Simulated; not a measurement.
# SrCl₂: infrared lines

SrCl₂ in the cubic space group Fm3̄m, a = 6.977 Å. Zone-centre modes computed with PBE by linear response. Each line is drawn with a width of 10 cm⁻¹, chosen for the plot; the lines are those of transverse modes, and the longitudinal ones of polar modes lie higher.

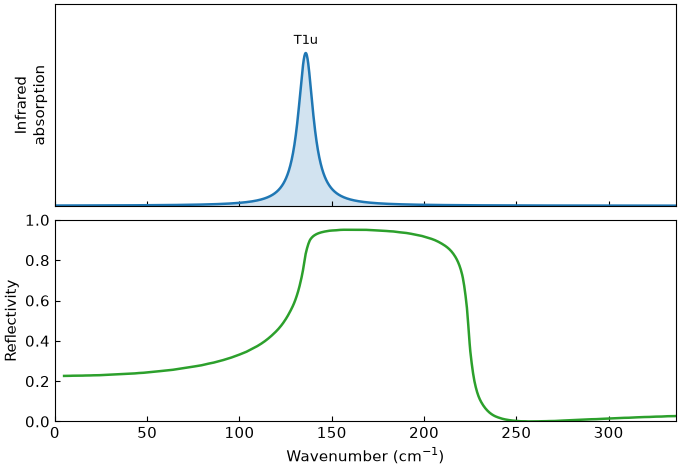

**At which wavenumber is the strongest infrared line?** 135.9 cm⁻¹.

**How many lines does the infrared spectrum show, counting those above 3 % of the strongest?** One, although there are 6 optical modes at the zone centre.

More than 80 % of the light is reflected from about 135 to 220 cm⁻¹: the reststrahlen band. The reflectivity treats each mode as an oscillator whose damping is assumed to be 2 % of its frequency.

Run time: 8 s on 4 threads of Arm Neoverse V2, shared host (DFPT phonons, PBE, SrCl2, 3 atoms, k-mesh 6×6×6, cutoff 420 eV).
